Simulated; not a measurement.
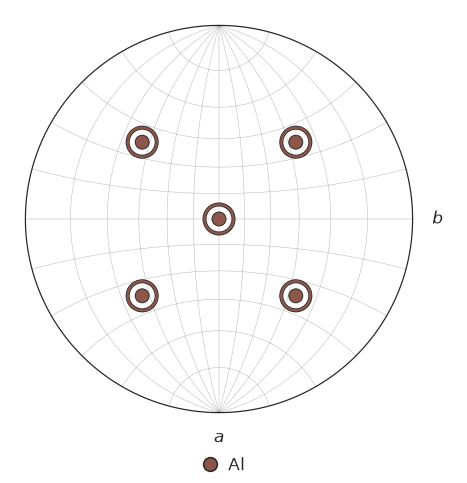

Crystal: Al₂Ru, coordinates from a relaxation in a fixed cell with DFT PBE, scalar-relativistic, plane waves, PAW. Directions from one ruthenium atom at (0, 0, 0) to its bonded neighbours, in stereographic projection down c (filled: above the plane of the page or in it, open: below). All values are computed from the atomic coordinates in the standard setting (tolerance 0.002 Å).

Neighbours are counted up to 2.90 Å for Al.

```cif
data_structure
_symmetry_space_group_name_H-M 'P 1'
_symmetry_Int_Tables_number 1
_cell_length_a 3.1208
_cell_length_b 3.1208
_cell_length_c 8.4436
_cell_angle_alpha 90.000
_cell_angle_beta 90.000
_cell_angle_gamma 90.000
_cell_volume 82.24
loop_
_atom_site_label
_atom_site_type_symbol
_atom_site_fract_x
_atom_site_fract_y
_atom_site_fract_z
_atom_site_occupancy
Al1 Al 0.50000 0.50000 0.15954 1
Al2 Al 0.00000 0.00000 0.34046 1
Ru1 Ru 0.00000 0.00000 0.00000 1
Al3 Al 0.00000 0.00000 0.65954 1
Al4 Al 0.50000 0.50000 0.84046 1
Ru2 Ru 0.50000 0.50000 0.50000 1
```

Q: How many neighbours are there, and at what angles?

A: 10: 8 Al at 2.59 Å, 2 Al at 2.87 Å. Angles between bonds: 59° (8×), 63° (4×), 74° (8×), 106° (8×), 117° (4×), 121° (8×), 180° (5×).

Q: What is the site's symmetry in the crystal?

A: Point group 4/mmm (D4h), order 16: one fourfold axis, four twofold axes, five mirror planes, an inversion centre. In No. 139, I4/mmm this is Wyckoff position 2a.

Time and hardware: the PBE relaxation behind this (3 atoms in its input) took 36 s (wall time) on one thread (processor not recorded). The program was a development build.
